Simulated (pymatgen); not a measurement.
# VPO₅ seen with X-rays and with neutrons

VPO₅ (space group P4/n, No. 85); a = 6.025 Å and c = 4.311 Å (computed by DFT). Both patterns were computed from this one structure by kinematic theory, for Cu Kα radiation (1.5418 Å) and neutrons of 1 Å (nuclear scattering alone). The axis Q = 4π sin θ/λ doesn’t depend on the wavelength, so lines of the same planes stand at the same place.

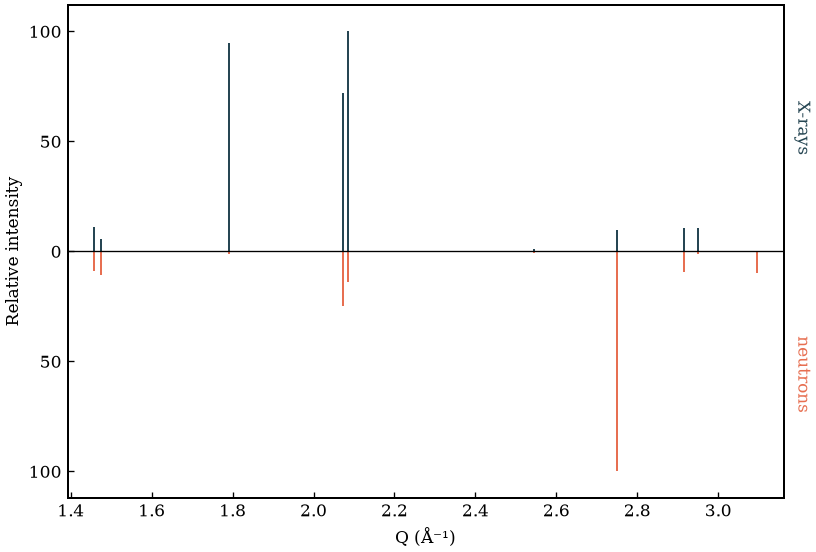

In the range that both cover, (200) (d = 3.013 Å) is the strongest line with X-rays and (121) (d = 2.285 Å) with neutrons. (121) goes from 10 % with X-rays to 100 % with neutrons. (101) goes from 95 % with X-rays to 1 % with neutrons. X-rays scatter from electrons, so V with 23 of them outweighs O with 8, and the atoms' scattering falls off towards high Q. Neutrons scatter from nuclei, without such a fall-off, and with scattering lengths that have nothing to do with the number of electrons: −0.4 fm for V, 5.1 fm for P and 5.8 fm for O. The negative sign of V means a phase opposite to that of the other nuclei. Both patterns are scaled to their strongest line in the range shown; lines under about 0.5 % are missing. The run says nothing on whether this crystal structure is the stable one.

Wall times of the underlying runs (pymatgen, VPO5), all on 1 thread of Arm Neoverse V1, shared host:

| run | wall time |
| --- | --- |
| X-ray powder pattern | 1.5 s |
| neutron powder pattern | 1.5 s |
